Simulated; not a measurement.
**Charge state +3 of Al_i (8-fold void) in Al2O3 (R-3c)**

Wanted: the geometry of Al_i (8-fold void) at charge +3 in Al2O3 (R-3c), and the states that it brings. We take a cell of 80 host atoms with 1 Al put in.

Main program and level: unnamed code; plane-wave PAW DFT, PBEsol; relaxation and single points of a defect supercell at fixed charge in a uniform background.

### 1. The structure

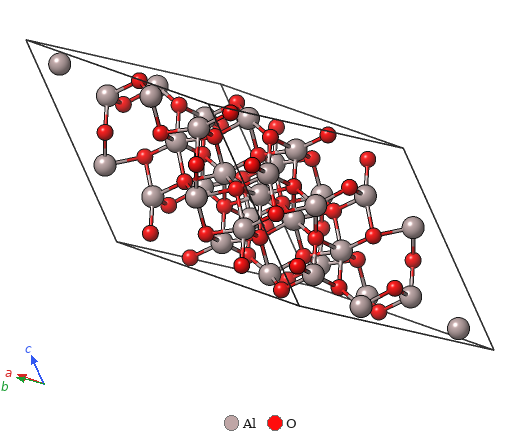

Start, viewed from a free direction; aluminium light grey, oxygen red. Bonds to atoms that aren't drawn are left out.

The cell holds 81 atoms: 33 Al and 48 O. Its edges and angles: a = 10.280 Å, b = 10.280 Å, c = 10.280 Å, α = 55.3°, β = 55.3°, γ = 55.3°. It derives from Al2O3 (space group R-3c). Nearest the centre at fractional (0.495, 0.496, 0.009): Al81 at 0.00 Å, Al63 at 1.93 Å, Al12 at 1.93 Å, O47 at 1.93 Å, O10 at 1.93 Å, O59 at 1.98 Å, O28 at 1.99 Å, O75 at 2.04 Å. The cell carries charge +3.

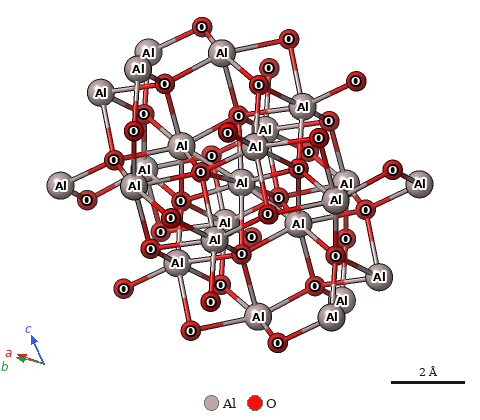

The atoms within 5 Å of the centre.

As a file:

```xyz
81
Lattice="4.7739 2.7562 8.6765 -4.7739 2.7562 8.6765 0.0000 -5.5124 8.6765" Properties=species:S:1:pos:R:3 pbc="T T T"
Al    0.0000    0.0000    8.4326
Al    0.0000    0.0000   11.0896
Al    0.0000    0.0000    1.9252
Al    0.0000    0.0000    4.5822
O     0.9268   -1.3781    5.4228
O     1.6569    0.1136    7.5920
O    -1.6569   -0.1136    5.4228
O     0.7301    1.4917    5.4228
O    -0.7301   -1.4917    7.5920
O    -0.9268    1.3781    7.5920
Al    0.0000   -2.7562   12.7708
Al    0.0000   -2.7562   15.4279
Al    0.0000   -2.7562    6.2634
Al    0.0000   -2.7562    8.9205
O     0.9268   -4.1343    9.7611
O     1.6569   -2.6426   11.9302
O    -1.6569   -2.8698    9.7611
O     0.7301   -1.2645    9.7611
O    -0.7301   -4.2479   11.9302
O    -0.9268   -1.3781   11.9302
Al   -2.3869    1.3781   12.7708
Al   -2.3869    1.3781   15.4279
Al   -2.3869    1.3781    6.2634
Al   -2.3869    1.3781    8.9205
O    -1.4601    0.0000    9.7611
O    -0.7301    1.4917   11.9302
O    -4.0438    1.2645    9.7611
O    -1.6569    2.8698    9.7611
O    -3.1170   -0.1136   11.9302
O    -3.3137    2.7562   11.9302
Al   -2.3869   -1.3781   17.1091
Al   -2.3869   -1.3781   19.7662
Al   -2.3869   -1.3781   10.6017
Al   -2.3869   -1.3781   13.2588
O    -1.4601   -2.7562   14.0994
O    -0.7301   -1.2645   16.2685
O    -4.0438   -1.4917   14.0994
O    -1.6569    0.1136   14.0994
O    -3.1170   -2.8698   16.2685
O    -3.3137    0.0000   16.2685
Al    2.3869    1.3781   12.7708
Al    2.3869    1.3781   15.4279
Al    2.3869    1.3781    6.2634
Al    2.3869    1.3781    8.9205
O     3.3137    0.0000    9.7611
O     4.0438    1.4917   11.9302
O     0.7301    1.2645    9.7611
O     3.1170    2.8698    9.7611
O     1.6569   -0.1136   11.9302
O     1.4601    2.7562   11.9302
Al    2.3869   -1.3781   17.1091
Al    2.3869   -1.3781   19.7662
Al    2.3869   -1.3781   10.6017
Al    2.3869   -1.3781   13.2588
O     3.3137   -2.7562   14.0994
O     4.0438   -1.2645   16.2685
O     0.7301   -1.4917   14.0994
O     3.1170    0.1136   14.0994
O     1.6569   -2.8698   16.2685
O     1.4601    0.0000   16.2685
Al    0.0000    2.7562   17.1091
Al    0.0000    2.7562   19.7662
Al    0.0000    2.7562   10.6017
Al    0.0000    2.7562   13.2588
O     0.9268    1.3781   14.0994
O     1.6569    2.8698   16.2685
O    -1.6569    2.6426   14.0994
O     0.7301    4.2479   14.0994
O    -0.7301    1.2645   16.2685
O    -0.9268    4.1343   16.2685
Al    0.0000    0.0000   21.4474
Al    0.0000    0.0000   24.1045
Al    0.0000    0.0000   14.9400
Al    0.0000    0.0000   17.5970
O     0.9268   -1.3781   18.4376
O     1.6569    0.1136   20.6068
O    -1.6569   -0.1136   18.4376
O     0.7301    1.4917   18.4376
O    -0.7301   -1.4917   20.6068
O    -0.9268    1.3781   20.6068
Al   -0.0052    2.6798    8.6765
```

Known beforehand: the electronic dielectric constant, (3.30, 3.30, 3.26), and the static one, (9.72, 9.72, 11.81), computed on the host (DFPT, PBEsol).

The cell's shortest repeat is 9.5 Å.

### 2. Relaxation, PBEsol

Each atom starts 0.05 Å or so off its site in a random direction. Forces are taken at one point at (¼, ¼, ¼). The cell holds 3 electrons fewer than the neutral one, with a uniform background that keeps it neutral on the whole.

qp3.relax/input.yaml

```yaml
crystal:
  lattice:
    - [2.38693371, 1.37809682, 4.33826903]
    - [-2.38693371, 1.37809682, 4.33826903]
    - [0.0, -2.75619364, 4.33826903]
  atoms:
    - { symbol: Al, position: [0.64792089, 0.64792089, 0.64792089] }
    - { symbol: Al, position: [0.85207911, 0.85207911, 0.85207911] }
    - { symbol: Al, position: [0.14792089, 0.14792089, 0.14792089] }
    - { symbol: Al, position: [0.35207911, 0.35207911, 0.35207911] }
    - { symbol: O, position: [0.44414023, 0.05585977, 0.75] }
    - { symbol: O, position: [0.94414023, 0.25, 0.55585977] }
    - { symbol: O, position: [0.05585977, 0.75, 0.44414023] }
    - { symbol: O, position: [0.75, 0.44414023, 0.05585977] }
    - { symbol: O, position: [0.25, 0.55585977, 0.94414023] }
    - { symbol: O, position: [0.55585977, 0.94414023, 0.25] }
  supercell: [2, 2, 2]
  defects:
    - { interstitial: { symbol: Al, position: [0.494839, 0.495925, 0.009237] } }
total_charge: 3
basis:
  ecutwfc: 420
  xc_grid: 2
hamiltonian:
  xc: pbesol
kpoints:
  mp_grid: { grid: [1, 1, 1], shift: [0.25, 0.25, 0.25] }
scf:
  occupations: { method: fixed }
  max_iter: 60
output:
  forces: true
  charged_corrections: { epsilon: [3.3, 3.3, 3.26], static_epsilon: [9.72, 9.72, 11.81] }
relax:
  f_tol: 0.02
  max_steps: 80
  random_displacement: { amplitude: 0.05, seed: 5296 }
checkpoint:
  write: "../qp3.relax.run"
  compress: false
  write_wavefunctions: true
  write_every: 100000
```

On the command line:

```bash
$ dft run input.yaml --threads 8 --pin off --max-ram 22609MiB --backend cpu --events-out ev --progress --plain --runs-dir out
```

Numbers of over 12 decimals in the logs are rounded to 6 here.

What it wrote:

```text
[... repeated set-up lines and file paths are left out, and long positions are rounded to six places ...]
Engine: dft, aarch64-unknown-linux-gnu
Pseudopotentials: kind: paw
Pseudopotential: Al, paw, valence charge 3, recommended cutoff 420 eV (normal), Al.paw
Pseudopotential: O, paw, valence charge 6, recommended cutoff 420 eV (normal), O.paw
Functional definition: PBEsol
  exchange = pbesol_x
  correlation = pbesol_c
Crystal: 81 atoms, lattice volume = 684.980 Å³
Basis set: ecut = 420 eV, 13367 PW (Γ), exchange–correlation on 144×144×144 points (8 copies of the dense FFT grid, shifted against one another)
Bands: 273, of which v1, the nominal top of the filled ones, is band 192 counted from 1 (191 counted from 0)
Symmetry: 1 space group operations
k-points: 1
Non-local potential: Al, projectors of the file, l = 0: 2, l = 1: 2, l = 2: 1
Non-local potential: O, projectors of the file, l = 0: 2, l = 1: 2, l = 2: 1
PAW form: soft (Blöchl's): semilocal exchange-correlation on the pseudo side does not see the compensation charge
PAW frozen core: Al, regenerated for the run's functional, and the local potential with it (the file was generated under x = pbe(κ = 0.804, μ = 0.219515), c = pbe(β = 0.066725))
PAW frozen core: O, regenerated for the run's functional, and the local potential with it (the file was generated under x = pbe(κ = 0.804, μ = 0.219515), c = pbe(β = 0.066725))
PAW one-centre angular grid: Al, 110 points (default); XC on 64 Gauss nodes
PAW one-centre angular grid: O, 110 points (default); XC on 64 Gauss nodes
Initial density: superposition of atomic densities (neutral atoms scaled as one to the charged cell's electrons: chi_scale 0, normalization atom), corrected by the library's trained network
Initial wavefunctions: pseudopotential atomic-orbital guess
Functional: x = pbesol(κ = 0.804, μ = 0.123457), c = pbesol(β = 0.046)
SCF iter   1: F=—  HF=-44375.727022 eV  |F-HF|=—  |Δ(HF+E_count)|=         —  Δρ=1.14e-2  dr2=3.62e0  ethr=1.77e-3  ⟨swp⟩=5.0  Hψ=887  notcnv=0  defer=79
preconditioner: auto → Resta (q_TF=auto, 2.477 Å⁻¹)  ε∞=3.6  [insulator: Δε(μ)=4.591 eV  Ē_g=17.395 eV  n_scr=174 (ndim 8)  ℏωp=27.8 eV  f_vac=0.000  ε∞_Penn≈3.6]
SCF iter   2: F=—  HF=-44374.765751 eV  |F-HF|=—  |Δ(HF+E_count)|=   9.61e-1  Δρ=5.80e-3  dr2=8.75e-1  ethr=9.43e-4  ⟨swp⟩=3.0  Hψ=285  notcnv=0  defer=79
SCF iter   3: F=—  HF=-44374.501463 eV  |F-HF|=—  |Δ(HF+E_count)|=   2.64e-1  Δρ=2.68e-3  dr2=4.89e-2  ethr=2.28e-4  ⟨swp⟩=4.0  Hψ=585  notcnv=0  defer=79
SCF iter   4: F=—  HF=-44374.486164 eV  |F-HF|=—  |Δ(HF+E_count)|=   1.53e-2  Δρ=1.30e-3  dr2=7.98e-3  ethr=1.27e-5  ⟨swp⟩=3.0  Hψ=428  notcnv=0  defer=79
SCF iter   5: F=—  HF=-44374.484481 eV  |F-HF|=—  |Δ(HF+E_count)|=   1.68e-3  Δρ=4.10e-4  dr2=1.12e-3  ethr=2.08e-6  ⟨swp⟩=2.0  Hψ=391  notcnv=0  defer=79
SCF iter   6: F=—  HF=-44374.484155 eV  |F-HF|=—  |Δ(HF+E_count)|=   3.26e-4  Δρ=1.04e-4  dr2=9.17e-5  ethr=2.92e-7  ⟨swp⟩=2.0  Hψ=385  notcnv=0  defer=79
SCF iter   7: F=-44374.484136 eV  HF=-44374.484141 eV  |F-HF|=4.08e-6  |Δ(HF+E_count)|=   1.47e-5  Δρ=3.35e-5  dr2=7.52e-6  ethr=2.60e-9  ⟨swp⟩=3.0  Hψ=882  notcnv=0
SCF 1 converged in 7 iterations: F = -44374.484136 eV  dr2 = 7.52e-6
  greatest PAW one-centre occupation: 0.867 electrons in one spin orbital (limit 2), on the O atom at site 9 (counted from 0), in its partial waves of l = 0
relax step   1: F+E_penalty+E_count = -44374.48413643 eV  Δ(F+E_penalty+E_count) = +0.000e0 eV  max|allowed force component| = 1.619e1 eV/Å  Δτ_max = 0.0000 Å  (7 SCF iters, dr2 threshold 1.00e-5 eV, accepted)
[... the SCF cycles and remarks between the steps are left out from here to the last step ...]
relax step   2: F+E_penalty+E_count = -44382.69138998 eV  Δ(F+E_penalty+E_count) = -8.207e0 eV  max|allowed force component| = 6.788e0 eV/Å  Δτ_max = 0.1967 Å  (6 SCF iters, dr2 threshold 1.00e-4 eV, accepted)
relax step   3: F+E_penalty+E_count = -44385.87781302 eV  Δ(F+E_penalty+E_count) = -3.186e0 eV  max|allowed force component| = 3.250e-1 eV/Å  Δτ_max = 0.1956 Å  (6 SCF iters, dr2 threshold 1.00e-4 eV, accepted)
relax step   4: F+E_penalty+E_count = -44385.89333055 eV  Δ(F+E_penalty+E_count) = -1.552e-2 eV  max|allowed force component| = 1.312e-2 eV/Å  Δτ_max = 0.0265 Å  (5 SCF iters, dr2 threshold 6.60e-6 eV, accepted)
iter 1 solved again at ethr=1.91e-10 eV; its pass at ethr=3.10e-3 eV (dr2=7.34e-7 eV) is discarded
SCF iter   1: F=—  HF=-44385.893337 eV  |F-HF|=—  |Δ(HF+E_count)|=         —  Δρ=1.18e-5  dr2=7.31e-7  ethr=1.91e-10  ⟨swp⟩=1.0  Hψ=621  notcnv=0  defer=79
SCF iter   2: F=—  HF=-44385.893331 eV  |F-HF|=—  |Δ(HF+E_count)|=   6.02e-6  Δρ=3.90e-6  dr2=1.18e-7  ethr=1.90e-10  ⟨swp⟩=3.0  Hψ=378  notcnv=0  defer=79
SCF iter   3: F=-44385.893331 eV  HF=-44385.893331 eV  |F-HF|=5.63e-9  |Δ(HF+E_count)|=   1.27e-8  Δρ=2.35e-6  dr2=4.49e-8  ethr=2.60e-11  ⟨swp⟩=3.0  Hψ=642  notcnv=0
SCF 5 converged in 3 iterations: F = -44385.893331 eV  dr2 = 4.49e-8
relax step   5: F+E_penalty+E_count = -44385.89333084 eV  Δ(F+E_penalty+E_count) = -2.970e-7 eV  max|allowed force component| = 1.308e-2 eV/Å  Δτ_max = 0.0000 Å  (3 SCF iters, accepted)
NSCF: frozen V_eff on 1 k-points
the band table was solved once a step of the walk had ended and its energy, with any forces and stress, was formed, with the checks that follow a solve (1433 applications of the Hamiltonian). They found nothing against the state; [...]
SCF converged after 3 iterations
Free energy (F): -44385.893331 eV
Harris-Foulkes:  -44385.893331 eV  (|F-HF|=5.63e-9)
Internal energy: -44385.893331 eV  (E = F + TS)
E sigma→0 (E₀):  -44385.893331 eV
Fermi energy:    7.701431 eV
--- Per-component energies (eV) ---
  E_band       = 519.414324
  E_kinetic    = 9424.573852
  E_local      = -15788.813535  (includes V_loc(G=0)·N_el)
  E_nonlocal   = 2616.810144
  E_hartree    = 5837.129735
  E_xc         = -4863.973589
  E_vxc        = -5541.233514  (∫ρ·V_xc dr)
  E_paw        = -22347.478838  (= ΣΔE_a)
  E_vpaw       = -1866.302437  (= ΣTr[D̂ρ^β])
  E_aug_tail   = 0.121180  (compensation charges beyond the density's cutoff)
  E_ewald      = -19266.587687
  E_core_change = 2.325407  (= ΣΔE_core)
  E_smearing   = -0.000000  (= −TS)
  E_closure    = -0.000000  (closes the sum)
  E_deformation_potential = 56.833615  (in the stress; not in F)
  Σ components = -44385.893331   (vs F -44385.893331, Δ=0.00e0)
--- Forces (eV/Å), atoms counted from 1 ---
  atom   1  Al     0.00044130     0.00088694     0.00016244
  atom   2  Al    -0.00081679    -0.00171621     0.00458243
  [... 7 atoms left out ...]
  atom  10  O      0.00784213     0.00621541     0.00150019
  [... 1 atom left out ...]
  atom  12  Al    -0.00354775     0.00190454     0.00843603
  [... 15 atoms left out ...]
  atom  28  O      0.01146495    -0.00235776    -0.00152967
  [... 7 atoms left out ...]
  atom  36  O      0.00351464    -0.01065562     0.00248917
  [... 10 atoms left out ...]
  atom  47  O     -0.00024813     0.00707790     0.00265666
  [... 11 atoms left out ...]
  atom  59  O     -0.00660653     0.00276474     0.00123496
  [... 3 atoms left out ...]
  atom  63  Al    -0.00149943     0.00496396    -0.00602540
  [... 11 atoms left out ...]
  atom  75  O     -0.00678837    -0.00608688    -0.00064638
  [... 5 atoms left out ...]
  atom  81  Al     0.00026889     0.00061463    -0.00400343
  max |Σ_I F_I| component: 6.78e-6 eV/Å
--- Charged-cell corrections in eV (Makov–Payne, q = +3.000 e, ε = [9.720, 9.720, 11.810]) ---
  F (periodic)     = -44385.893331  (uncorrected; the corrections below are reported, never added to it)
  E_corr1          = +2.046970  (monopole, q²α_M/2ε̄L, of the cell on which ε is isotropic)
  F Makov-Payne    = -44383.846361  (F + E_corr1; no measured alignment; for a localised charge, not one spread in a band: unchecked)
  no potential alignment in this run, which stands beside a crystal: run the host's input off dft write-host-input, and read the two finished runs by dft place-levels (neither reads a slab, a wire or a sheet, whose cell leaves a vacuum)
--- Band table (eV) ---
  k-point 0: bands = ["-11.6300", "-10.9837", "-10.6167", "-10.4940", [... 265 left out ...] "20.7189", "20.7955", "20.7957", "20.8272"]
--- Relaxed structure (5 steps of the walk, 5 accepted, 0 SCFs on fresh bases) ---
  F+E_penalty+E_count = -44385.89333084 eV   max|allowed force component| = 1.308e-2 eV/Å
  atoms:
    - { symbol: Al, position: [0.318016, 0.318083, 0.332413] }
    - { symbol: Al, position: [0.424053, 0.426938, 0.428543] }
    [... 7 atoms left out ...]
    - { symbol: O, position: [0.295663, 0.464474, 0.115266] }
    [... 1 atom left out ...]
    - { symbol: Al, position: [0.410527, 0.410730, 0.910714] }
    [... 15 atoms left out ...]
    - { symbol: O, position: [0.384122, 0.703839, 0.035301] }
    [... 7 atoms left out ...]
    - { symbol: O, position: [0.464131, 0.615367, 0.795904] }
    [... 10 atoms left out ...]
    - { symbol: O, position: [0.535003, 0.384471, 0.203720] }
    [... 11 atoms left out ...]
    - { symbol: O, position: [0.614998, 0.296032, 0.964375] }
    [... 3 atoms left out ...]
    - { symbol: Al, position: [0.588688, 0.588968, 0.089021] }
    [... 11 atoms left out ...]
    - { symbol: O, position: [0.703485, 0.535357, 0.884402] }
    [... 5 atoms left out ...]
    - { symbol: Al, position: [0.499560, 0.499958, -0.000186] }
```

Run time: 25 s. Hardware: 8 threads of Arm Neoverse V2, shared host; peak memory 1.4 GiB.

The steps of the relaxation:

```
step  energy less that of the first step (eV)  largest force component (eV/Å)
   1                                   0.0000                         16.1904
   2                                  -8.2073                          6.7879
   3                                 -11.3937                          0.3251
   4                                 -11.4092                          0.0131
   5                                 -11.4092                          0.0131
```

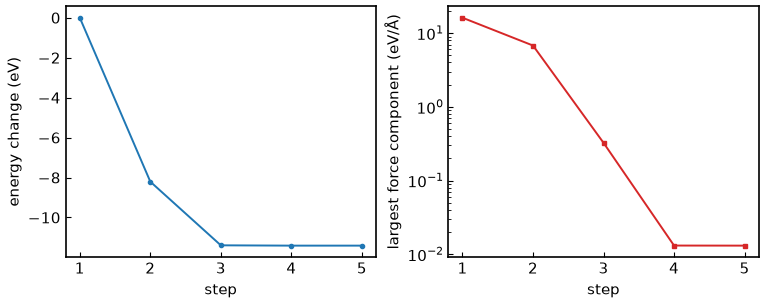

Energy and largest force along the relaxation.

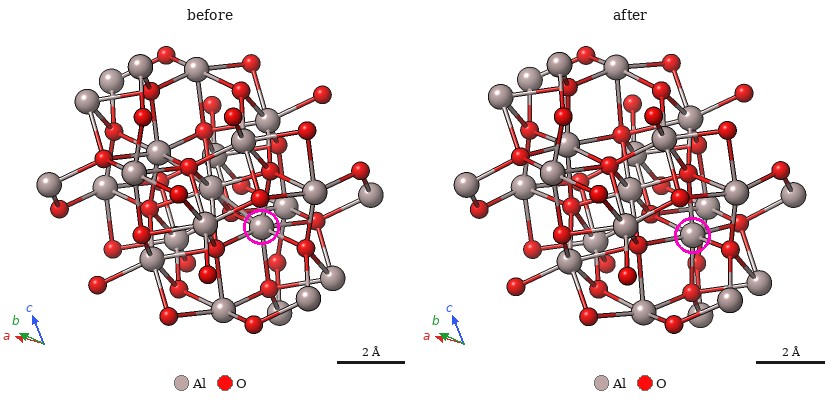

Before and after: the atoms that start within 5 Å of the centre. Al12, which moves most, is ringed if it is among them.

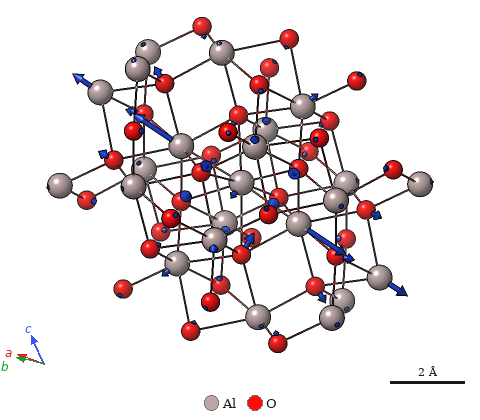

Displacements in the relaxation from the typed sites near the centre, exaggerated, the mean shift taken out; the longest in the cell stands for 0.39 Å.

The atoms that moved most (Å, from the sites as typed, ahead of the random displacement, the mean shift of all atoms taken out):

```
atom      dx      dy      dz  length
Al12   0.000  -0.001  -0.395   0.395
Al63   0.000  -0.001   0.395   0.395
Al64   0.000  -0.001   0.196   0.196
Al11   0.000  -0.001  -0.196   0.196
 O36   0.010  -0.148   0.009   0.149
 O75  -0.123  -0.083  -0.009   0.148
 O28   0.132  -0.066  -0.009   0.148
 O59  -0.133   0.064   0.009   0.148
```

The largest force component ends at 0.0131 eV/Å, within the tolerance of 0.02 eV/Å. The energy fell by 11.41 eV, counted from the randomly displaced start.

Neighbours of Al81 at the end:

```
atom  distance (Å)
 O47         1.866
 O75         1.866
 O28         1.866
 O36         1.866
 O10         1.866
 O59         1.866
Al63         2.320
Al12         2.320
```

(Part 1 of 2 ends here.)

[Logs are printed without paths, hosts, clocks, repeated set-up lines and the standing remarks that a program may print on its own settings, such as how far it seeks lower states.]

[Hosts, paths, dates, database ids (printed as entryN), source tags and the programs' standing remarks are cut or masked in the printed files.]

[A defect's name tells the site on which it was built; relaxed atoms can leave that site.]

[For some hosts the program warned that the k-mesh of the response run may be too coarse for force constants and the static dielectric constant; such warnings are not shown here.]
